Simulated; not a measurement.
## Charge state +1 of Ge_Si in SiO2 (P3_121)

Aim: the structure, spin and electronic states of Ge_Si in SiO2 (P3_121) with charge +1. The model is a cell of 72 host atoms with 1 Si taken out and 1 Ge put in.

Calculated with an electronic-structure code; plane-wave PAW DFT, r2SCAN; relaxation and single points of a defect supercell at fixed charge in a uniform background.

## (1) The starting structure

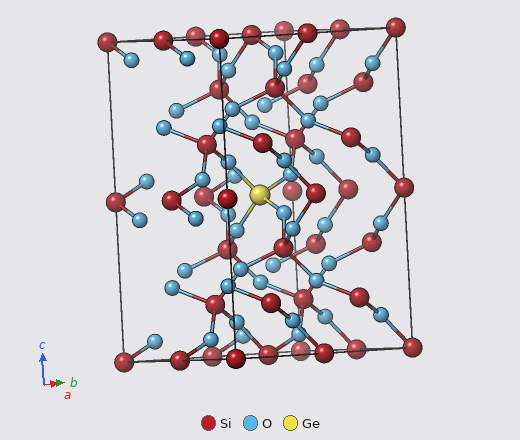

Start, viewed slightly off an axis; silicon red, oxygen blue, germanium yellow. Bonds to atoms that aren't drawn are left out. Some periodic images of atoms are drawn too.

The cell holds 72 atoms: 23 Si, 48 O and 1 Ge. Cell: a = 9.842 Å, b = 9.842 Å, c = 10.833 Å, α = 90.0°, β = 90.0°, γ = 120.0°. It derives from SiO2 (space group P3_121). Nearest the centre at fractional (0.266, 0.266, 0.500): Ge10 at 0.00 Å, O9 at 1.61 Å, O14 at 1.61 Å, O16 at 1.62 Å, O4 at 1.62 Å, Si30 at 3.06 Å, Si38 at 3.06 Å, Si12 at 3.06 Å. The cell carries charge +1.

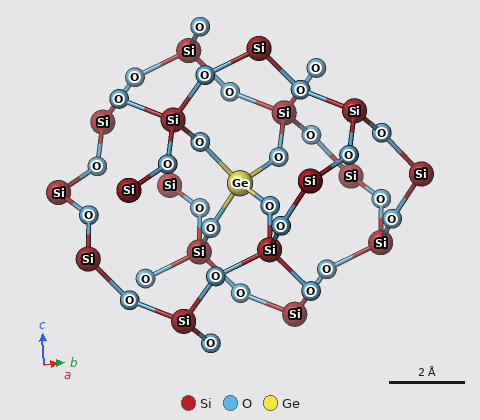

The atoms within 5 Å of the centre.

Known beforehand: the electronic dielectric constant, (2.49, 2.49, 2.52), and the static one, (4.64, 4.64, 4.86), computed on the host (DFPT, PBEsol, on the r2SCAN cell), and a cell off the functional's own equilibrium shifts the ionic part.

The cell's shortest repeat is 9.8 Å.

Spin is on, and the cell's moment is fixed at 1 μB.

## (2) Relaxing the atoms, r2SCAN

Each atom starts 0.05 Å or so off its site in a random direction: a symmetric start keeps its symmetry, and would miss off-centre moves and Jahn–Teller distortions. Forces are taken at one point at (¼, ¼, ¼). The cell holds 1 electron fewer than the neutral one, with a uniform background that keeps it neutral on the whole. The electron count is odd, so at least one spin is unpaired; this run locks the moment at 1 μB.

Input file qp1_M1.relax/input.yaml:

```yaml
crystal:
  lattice:
    - [9.84220413, 0.0, 0.0]
    - [-4.92110207, 8.52359881, 0.0]
    - [0.0, 0.0, 10.83306953]
  atoms:
    - { symbol: Si, position: [0.26551436, 0.26551436, 0.0] }
    - { symbol: Si, position: [0.0, 0.23448564, 0.33333333] }
    - { symbol: Si, position: [0.23448564, 0.0, 0.16666667] }
    - { symbol: O, position: [0.13451903, 0.2066065, 0.39229212] }
    - { symbol: O, position: [0.2933935, 0.42791253, 0.05895878] }
    - { symbol: O, position: [0.07208747, 0.36548097, 0.22562545] }
    - { symbol: O, position: [0.2066065, 0.13451903, 0.10770788] }
    - { symbol: O, position: [0.36548097, 0.07208747, 0.27437455] }
    - { symbol: O, position: [0.42791253, 0.2933935, 0.44104122] }
    - { symbol: Ge, position: [0.26551436, 0.26551436, 0.5] }
    - { symbol: Si, position: [0.0, 0.23448564, 0.83333333] }
    - { symbol: Si, position: [0.23448564, 0.0, 0.66666667] }
    - { symbol: O, position: [0.13451903, 0.2066065, 0.89229212] }
    - { symbol: O, position: [0.2933935, 0.42791253, 0.55895878] }
    - { symbol: O, position: [0.07208747, 0.36548097, 0.72562545] }
    - { symbol: O, position: [0.2066065, 0.13451903, 0.60770788] }
    - { symbol: O, position: [0.36548097, 0.07208747, 0.77437455] }
    - { symbol: O, position: [0.42791253, 0.2933935, 0.94104122] }
    - { symbol: Si, position: [0.26551436, 0.76551436, 0.0] }
    - { symbol: Si, position: [0.0, 0.73448564, 0.33333333] }
    - { symbol: Si, position: [0.23448564, 0.5, 0.16666667] }
    - { symbol: O, position: [0.13451903, 0.7066065, 0.39229212] }
    - { symbol: O, position: [0.2933935, 0.92791253, 0.05895878] }
    - { symbol: O, position: [0.07208747, 0.86548097, 0.22562545] }
    - { symbol: O, position: [0.2066065, 0.63451903, 0.10770788] }
    - { symbol: O, position: [0.36548097, 0.57208747, 0.27437455] }
    - { symbol: O, position: [0.42791253, 0.7933935, 0.44104122] }
    - { symbol: Si, position: [0.26551436, 0.76551436, 0.5] }
    - { symbol: Si, position: [0.0, 0.73448564, 0.83333333] }
    - { symbol: Si, position: [0.23448564, 0.5, 0.66666667] }
    - { symbol: O, position: [0.13451903, 0.7066065, 0.89229212] }
    - { symbol: O, position: [0.2933935, 0.92791253, 0.55895878] }
    - { symbol: O, position: [0.07208747, 0.86548097, 0.72562545] }
    - { symbol: O, position: [0.2066065, 0.63451903, 0.60770788] }
    - { symbol: O, position: [0.36548097, 0.57208747, 0.77437455] }
    - { symbol: O, position: [0.42791253, 0.7933935, 0.94104122] }
    - { symbol: Si, position: [0.76551436, 0.26551436, 0.0] }
    - { symbol: Si, position: [0.5, 0.23448564, 0.33333333] }
    - { symbol: Si, position: [0.73448564, 0.0, 0.16666667] }
    - { symbol: O, position: [0.63451903, 0.2066065, 0.39229212] }
    - { symbol: O, position: [0.7933935, 0.42791253, 0.05895878] }
    - { symbol: O, position: [0.57208747, 0.36548097, 0.22562545] }
    - { symbol: O, position: [0.7066065, 0.13451903, 0.10770788] }
    - { symbol: O, position: [0.86548097, 0.07208747, 0.27437455] }
    - { symbol: O, position: [0.92791253, 0.2933935, 0.44104122] }
    - { symbol: Si, position: [0.76551436, 0.26551436, 0.5] }
    - { symbol: Si, position: [0.5, 0.23448564, 0.83333333] }
    - { symbol: Si, position: [0.73448564, 0.0, 0.66666667] }
    - { symbol: O, position: [0.63451903, 0.2066065, 0.89229212] }
    - { symbol: O, position: [0.7933935, 0.42791253, 0.55895878] }
    - { symbol: O, position: [0.57208747, 0.36548097, 0.72562545] }
    - { symbol: O, position: [0.7066065, 0.13451903, 0.60770788] }
    - { symbol: O, position: [0.86548097, 0.07208747, 0.77437455] }
    - { symbol: O, position: [0.92791253, 0.2933935, 0.94104122] }
    - { symbol: Si, position: [0.76551436, 0.76551436, 0.0] }
    - { symbol: Si, position: [0.5, 0.73448564, 0.33333333] }
    - { symbol: Si, position: [0.73448564, 0.5, 0.16666667] }
    - { symbol: O, position: [0.63451903, 0.7066065, 0.39229212] }
    - { symbol: O, position: [0.7933935, 0.92791253, 0.05895878] }
    - { symbol: O, position: [0.57208747, 0.86548097, 0.22562545] }
    - { symbol: O, position: [0.7066065, 0.63451903, 0.10770788] }
    - { symbol: O, position: [0.86548097, 0.57208747, 0.27437455] }
    - { symbol: O, position: [0.92791253, 0.7933935, 0.44104122] }
    - { symbol: Si, position: [0.76551436, 0.76551436, 0.5] }
    - { symbol: Si, position: [0.5, 0.73448564, 0.83333333] }
    - { symbol: Si, position: [0.73448564, 0.5, 0.66666667] }
    - { symbol: O, position: [0.63451903, 0.7066065, 0.89229212] }
    - { symbol: O, position: [0.7933935, 0.92791253, 0.55895878] }
    - { symbol: O, position: [0.57208747, 0.86548097, 0.72562545] }
    - { symbol: O, position: [0.7066065, 0.63451903, 0.60770788] }
    - { symbol: O, position: [0.86548097, 0.57208747, 0.77437455] }
    - { symbol: O, position: [0.92791253, 0.7933935, 0.94104122] }
  host:
    repeats: [2, 2, 2]
    atoms:
      - { symbol: Si, position: [0.53102872, 0.53102872, 0.0] }
      - { symbol: Si, position: [0.0, 0.46897128, 0.66666667] }
      # ... 7 more atoms of the perfect host
total_charge: 1
basis:
  ecutwfc: 500
  xc_grid: 2
hamiltonian:
  xc: r2scan
  pseudopotentials: { kind: paw, paw: { folder: soft_1 } }
kpoints:
  mp_grid: { grid: [1, 1, 1], shift: [0.25, 0.25, 0.25] }
magnetization:
  spin_polarized: true
  initial_magnetization: 1
  spin_locking: { lock_magnetization: hard }
scf:
  occupations: { method: fixed }
  max_iter: 100
output:
  forces: true
  charged_corrections:
    epsilon: [2.49, 2.49, 2.52]
    static_epsilon: [4.64, 4.64, 4.86]
    defect_position: [0.265514, 0.265514, 0.5]
relax:
  f_tol: 0.02
  max_steps: 80
  random_displacement: { amplitude: 0.05, seed: 8220 }
checkpoint:
  write: "../qp1_M1.relax.run"
  compress: false
  write_wavefunctions: true
  write_every: 100000
```

On the command line:

```bash
$ dft run input.yaml --threads 8 --pin off --max-ram 22609MiB --backend cpu --events-out ev --progress --plain --runs-dir out
```

Numbers of over 12 decimals in the logs are rounded to 6 here.

Log:

```text
[... repeated set-up lines and file paths are left out, and long positions are rounded to six places ...]
Warning: This run holds its total moment fixed (magnetization.spin_locking.lock_magnetization: hard) and mixes its density by anderson or broyden (scf.mixing.algorithm, typed or taken by auto). [...]
Engine: dft, aarch64-unknown-linux-gnu
Pseudopotentials: kind: paw
Pseudopotential: Si, paw, valence charge 4, recommended cutoff 500 eV (meta_gga), soft_1/Si.paw
Pseudopotential: O, paw, valence charge 6, recommended cutoff 500 eV (meta_gga), soft_1/O.paw
Pseudopotential: Ge, paw, valence charge 14, recommended cutoff 500 eV (meta_gga), soft_1/Ge.paw
Functional definition: r2SCAN
  parameter k0 = 0.174
  parameter k1 = 0.065
  parameter a1 = 4.9479
  exchange = r2scan_x(k0 = k0, k1 = k1, a1 = a1)
  correlation = r2scan_c
Crystal: 72 atoms, lattice volume = 908.797 Å³
Basis set: ecut = 500 eV, 23025 PW (Γ), exchange–correlation on 144×144×160 points (8 copies of the dense FFT grid, shifted against one another)
Bands: 269, of which v1, the nominal top of the filled ones, is band 197 counted from 1 (196 counted from 0)
Symmetry: 1 space group operations
k-points: 1
Non-local potential: Si, projectors of the file, l = 0: 2, l = 1: 2, l = 2: 1
Non-local potential: O, projectors of the file, l = 0: 2, l = 1: 2, l = 2: 1
Non-local potential: Ge, projectors of the file, l = 0: 2, l = 1: 2, l = 2: 3, l = 3: 1
PAW form: soft (Blöchl's): semilocal exchange-correlation on the pseudo side does not see the compensation charge
PAW frozen core: Si, regenerated for the run's functional (the file was generated under x = pbe(κ = 0.804, μ = 0.219515), c = pbe(β = 0.066725))
PAW frozen core: O, regenerated for the run's functional (the file was generated under x = pbe(κ = 0.804, μ = 0.219515), c = pbe(β = 0.066725))
PAW frozen core: Ge, regenerated for the run's functional (the file was generated under x = pbe(κ = 0.804, μ = 0.219515), c = pbe(β = 0.066725))
PAW one-centre angular grid: Si, 302 points (default); XC on 160 Gauss nodes
PAW one-centre angular grid: O, 302 points (default); XC on 160 Gauss nodes
PAW one-centre angular grid: Ge, 590 points (default); XC on 160 Gauss nodes
Initial density: superposition of atomic densities (chi_scale 0.1, normalization cell, long waves kept (reshape's long-wave potential 0.33 eV rms))
Starting moments: Σ|m| = 1 μB on 72 of 72 sites
Initial wavefunctions: pseudopotential atomic-orbital guess
Functional: x = r2scan, c = r2scan; τ floored in thin density (d = 2e-4 eV/Å³)
SCF iter   1: F=—  HF=-46413.753069 eV  |F-HF|=—  |Δ(HF+E_count)|=         —  Δρ=6.79e-2 (↑6.79e-2 ↓6.75e-2)  dr2=1.51e2  dr2_τ=4.16e0  dr2_m=2.06e-1  M=1.000 μB ∫|m|=1.032 μB  β_m=1.20  ethr=3.10e-3  ⟨swp⟩=5.0  Hψ=2034  notcnv=0  defer=140
preconditioner: auto → Resta (q_TF=auto, 2.373 Å⁻¹)  ε∞=2.6  [insulator: Δε(μ)=0.101 eV  Ē_g=19.227 eV  n_scr=212 (ndim 8)  ℏωp=24.1 eV  f_vac=0.006  ε∞_Penn≈2.6]
spin=Collinear: Resta preconditioning applied to the charge; magnetization (m = ρ↑ − ρ↓) channel mixes plain (no charge-response kernel on spin).
SCF iter   2: F=—  HF=-46382.803743 eV  |F-HF|=—  |Δ(HF+E_count)|=    3.09e1  Δρ=3.43e-2 (↑3.34e-2 ↓3.43e-2)  dr2=3.86e1  dr2_τ=4.60e-1  dr2_m=2.46e-1  M=1.000 μB ∫|m|=1.197 μB  β_m=1.20  ethr=3.10e-3  ⟨swp⟩=3.0  Hψ=960  notcnv=0  defer=140  κ⁻¹=1.0e0(r=1)
SCF iter   3: F=—  HF=-46379.195806 eV  |F-HF|=—  |Δ(HF+E_count)|=    3.61e0  Δρ=1.73e-2 (↑1.73e-2 ↓1.73e-2)  dr2=5.78e0  dr2_τ=1.05e-1  dr2_m=1.54e-1  M=1.000 μB ∫|m|=1.339 μB  β_m=1.20  ethr=3.10e-3  ⟨swp⟩=3.5  Hψ=814  notcnv=0  defer=139  κ⁻¹=9.9e-2(r=2)
SCF iter   4: F=—  HF=-46379.869429 eV  |F-HF|=—  |Δ(HF+E_count)|=   6.74e-1  Δρ=1.40e-2 (↑1.15e-2 ↓1.40e-2)  dr2=3.32e0  dr2_τ=6.52e-2  dr2_m=1.22e-1  M=1.000 μB ∫|m|=1.338 μB  β_m=1.20  ethr=1.47e-3  ⟨swp⟩=2.5  Hψ=714  notcnv=0  defer=140  κ⁻¹=2.1e-2(r=3)
SCF iter   5: F=—  HF=-46379.856877 eV  |F-HF|=—  |Δ(HF+E_count)|=   1.26e-2  Δρ=1.04e-2 (↑8.89e-3 ↓1.04e-2)  dr2=1.50e0  dr2_τ=4.05e-2  dr2_m=1.10e-1  M=1.000 μB ∫|m|=1.179 μB  β_m=1.20  ethr=8.44e-4  ⟨swp⟩=2.5  Hψ=409  notcnv=0  defer=140  κ⁻¹=1.4e-2(r=4)
SCF iter   6: F=—  HF=-46380.062238 eV  |F-HF|=—  |Δ(HF+E_count)|=   2.05e-1  Δρ=5.36e-3 (↑2.87e-3 ↓5.36e-3)  dr2=4.55e-1  dr2_τ=1.01e-2  dr2_m=4.16e-2  M=1.000 μB ∫|m|=1.186 μB  β_m=1.20  ethr=3.82e-4  ⟨swp⟩=4.0  Hψ=797  notcnv=0  defer=140  κ⁻¹=4.7e-3(r=5)
SCF iter   7: F=—  HF=-46380.088304 eV  |F-HF|=—  |Δ(HF+E_count)|=   2.61e-2  Δρ=3.53e-3 (↑1.07e-3 ↓3.53e-3)  dr2=1.99e-1  dr2_τ=3.39e-3  dr2_m=2.41e-2  M=1.000 μB ∫|m|=1.194 μB  β_m=1.20  ethr=1.16e-4  ⟨swp⟩=2.0  Hψ=553  notcnv=0  defer=141  κ⁻¹=1.3e-3(r=6)
SCF iter   8: F=—  HF=-46380.088232 eV  |F-HF|=—  |Δ(HF+E_count)|=   7.24e-5  Δρ=2.62e-3 (↑8.32e-4 ↓2.62e-3)  dr2=1.16e-1  dr2_τ=1.97e-3  dr2_m=1.36e-2  M=1.000 μB ∫|m|=1.184 μB  β_m=1.20  ethr=5.05e-5  ⟨swp⟩=2.0  Hψ=482  notcnv=0  defer=141  κ⁻¹=7.5e-4(r=7)
SCF iter   9: F=—  HF=-46380.087053 eV  |F-HF|=—  |Δ(HF+E_count)|=   1.18e-3  Δρ=1.18e-3 (↑6.56e-4 ↓1.18e-3)  dr2=2.48e-2  dr2_τ=3.80e-4  dr2_m=1.99e-3  M=1.000 μB ∫|m|=1.179 μB  β_m=1.20  ethr=2.96e-5  ⟨swp⟩=2.5  Hψ=407  notcnv=0  defer=141  κ⁻¹=1.1e-4(r=8)
[...]
relax step   7: F+E_penalty+E_count = -46384.41127610 eV  Δ(F+E_penalty+E_count) = -1.183e-3 eV  max|allowed force component| = 7.903e-3 eV/Å  Δτ_max = 0.0055 Å  (11 SCF iters, dr2 threshold 6.76e-7 eV, accepted)
[...]
relax step   8: F+E_penalty+E_count = -46384.41127610 eV  Δ(F+E_penalty+E_count) = -4.322e-9 eV  max|allowed force component| = 7.905e-3 eV/Å  Δτ_max = 0.0000 Å  (2 SCF iters, accepted)
NSCF: frozen V_eff on 1 k-points
the band table was solved once a step of the walk had ended and its energy, with any forces and stress, was formed, with the checks that follow a solve (2924 applications of the Hamiltonian). They found nothing against the state; [...]
iter 1 solved again at ethr=2.89e-12 eV; its pass at ethr=3.10e-3 eV (dr2=1.14e-8 eV) is discarded
SCF iter   1: F=—  HF=-46384.411276 eV  |F-HF|=—  |Δ(HF+E_count)|=         —  Δρ=7.28e-7 (↑7.19e-7 ↓7.28e-7)  dr2=1.14e-8  dr2_τ=2.57e-10  dr2_m=1.39e-10  M=1.000 μB ∫|m|=1.174 μB  β_m=1.20  ethr=2.89e-12  ⟨swp⟩=2.0  Hψ=1878  notcnv=0
SCF iter   2: F=-46384.411276 eV  HF=-46384.411276 eV  |F-HF|=7.16e-9  |Δ(HF+E_count)|=   5.25e-9  Δρ=5.39e-7 (↑5.26e-7 ↓5.39e-7)  dr2=6.72e-9  dr2_τ=1.38e-10  dr2_m=5.69e-11  M=1.000 μB ∫|m|=1.174 μB  ethr=2.89e-12  ⟨swp⟩=2.0  Hψ=939  notcnv=0
SCF 9 converged in 2 iterations: F = -46384.411276 eV  dr2 = 6.72e-9
NSCF: frozen V_eff on 1 k-points
the band table was solved once a step of the walk had ended and its energy, with any forces and stress, was formed, with the checks that follow a solve (1880 applications of the Hamiltonian). They found nothing against the state; [...]
SCF converged after 2 iterations
Stability not checked: this state was not tested for a lower state beside it, because the mixer in use, unlike msr1, does not test its closes by its own steps (another_mixer; see scf.mixing.algorithm and scf.lower_state_search)
Magnetization: 1.0000 μB (197.0000 up, 196.0000 down)
Absolute magnetization: 1.1735 μB (∫|ρ↑−ρ↓|, with the PAW one-centre terms)
Spin contamination: 0.0006 ħ² per cell (⟨S²⟩ above its minimum at these occupations)
Per-site moments (μB) at R_I (Å): [(-0.000304203, 0.665826), (-0.000556914, 0.664398), (-0.000466093, 0.663983), [... 69 left out ...]
Free energy (F): -46384.411276 eV
Harris-Foulkes:  -46384.411276 eV  (|F-HF|=7.16e-9)
Internal energy: -46384.411276 eV  (E = F + TS)
E sigma→0 (E₀):  -46384.411276 eV
Fermi energy:    2.024768 (↑ 1.984425, ↓ 2.024768) eV
--- Per-component energies (eV) ---
  E_band       = -2133.105120
  E_kinetic    = 9424.991185
  E_local      = -26350.430321  (includes V_loc(G=0)·N_el)
  E_nonlocal   = 3196.237206
  E_hartree    = 10004.711531
  E_xc         = -4719.778784
  E_vxc        = -6219.473173  (∫ρ·V_xc dr)
  E_paw        = -21918.574454  (= ΣΔE_a)
  E_vpaw       = -2583.484348  (= ΣTr[D̂ρ^β])
  E_aug_tail   = 0.013638  (compensation charges beyond the density's cutoff)
  E_vtau       = 389.617581  (kinetic-family band-sum trace: ∫τ·v_τ [+ j·A + Jᵃ·Aᵃ] dr)
  E_ewald      = -16017.204379
  E_core_change = -4.376896  (= ΣΔE_core)
  E_smearing   = -0.000000  (= −TS)
  E_closure    = 0.000000  (closes the sum)
  E_deformation_potential = 11.925670  (in the stress; not in F)
  Σ components = -46384.411276   (vs F -46384.411276, Δ=0.00e0)
--- Forces (eV/Å), atoms counted from 1 ---
  atom   1  Si     0.00352723     0.00015911    -0.00193771
  atom   2  Si     0.00593931    -0.00115044     0.00552726
  [... 1 atom left out ...]
  atom   4  O     -0.00467794    -0.00061040    -0.00290061
  [... 4 atoms left out ...]
  atom   9  O     -0.00655871     0.00183618     0.00612975
  atom  10  Ge     0.00264879     0.00095210    -0.00317067
  [... 1 atom left out ...]
  atom  12  Si     0.00314597    -0.00231029    -0.00242600
  [... 1 atom left out ...]
  atom  14  O     -0.00104808     0.00117492     0.00006522
  [... 1 atom left out ...]
  atom  16  O     -0.00120321    -0.00080971     0.00116652
  [... 13 atoms left out ...]
  atom  30  Si     0.00207483     0.00235571     0.00344999
  [... 1 atom left out ...]
  atom  32  O     -0.00181956    -0.00634688     0.00180834
  [... 5 atoms left out ...]
  atom  38  Si     0.00167051    -0.00373052    -0.00504700
  [... 34 atoms left out ...]
  max |Σ_I F_I| component: 2.08e-3 eV/Å
--- Charged-cell corrections in eV (Makov–Payne, q = +1.000 e, ε = [4.640, 4.640, 4.860]) ---
  F (periodic)     = -46384.411276  (uncorrected; the corrections below are reported, never added to it)
  E_corr1          = +0.447975  (monopole, q²α_M/2ε̄L, of the cell on which ε is isotropic)
  F Makov-Payne    = -46383.963302  (F + E_corr1; no measured alignment; for a localised charge, not one spread in a band: unchecked)
  no potential alignment in this run, which stands beside a crystal: run the host's input off dft write-host-input, and read the two finished runs by dft place-levels (neither reads a slab, a wire or a sheet, whose cell leaves a vacuum)
--- Band table (eV) ---
  k-point 0 ↑: bands = ["-21.6825", "-21.6668", "-21.6621", "-21.3184", [... 261 left out ...] "14.9296", "14.9694", "15.0689", "15.1154"]
  k-point 0 ↓: bands = ["-21.6818", "-21.6655", "-21.6615", "-21.3183", [... 261 left out ...] "14.9404", "14.9772", "15.0765", "15.1249"]
--- Relaxed structure (8 steps of the walk, 8 accepted, 0 SCFs on fresh bases) ---
  F+E_penalty+E_count = -46384.41127610 eV   max|allowed force component| = 7.905e-3 eV/Å
  atoms:
    - { symbol: Si, position: [0.267656, 0.268516, 0.000750] }
    - { symbol: Si, position: [-0.000539, 0.231730, 0.330188] }
    [... 1 atom left out ...]
    - { symbol: O, position: [0.135106, 0.199522, 0.380712] }
    [... 4 atoms left out ...]
    - { symbol: O, position: [0.447296, 0.299621, 0.445977] }
    - { symbol: Ge, position: [0.269622, 0.270296, 0.500595] }
    [... 1 atom left out ...]
    - { symbol: Si, position: [0.232022, 0.000335, 0.670297] }
    [... 1 atom left out ...]
    - { symbol: O, position: [0.298173, 0.447793, 0.554736] }
    [... 1 atom left out ...]
    - { symbol: O, position: [0.199780, 0.136526, 0.621032] }
    [... 13 atoms left out ...]
    - { symbol: Si, position: [0.232571, 0.506552, 0.667528] }
    [... 1 atom left out ...]
    - { symbol: O, position: [0.291237, 0.934549, 0.557816] }
    [... 5 atoms left out ...]
    - { symbol: Si, position: [0.505388, 0.232969, 0.333474] }
    [... 34 atoms left out ...]
```

Wall time 4.1 min (8 threads of Arm Neoverse V2, shared host); peak memory 3.8 GiB; 32 min of CPU time.

(Continued in part 2 of 2.)

[Logs are printed without paths, hosts, clocks, repeated set-up lines and the standing remarks that a program may print on its own settings, such as how far it seeks lower states.]

[Hosts, paths, dates, database ids (printed as entryN), source tags and the programs' standing remarks are cut or masked in the printed files.]

[A defect's name tells the site on which it was built; relaxed atoms can leave that site.]

[For some hosts the program warned that the k-mesh of the response run may be too coarse for force constants and the static dielectric constant; such warnings are not shown here.]
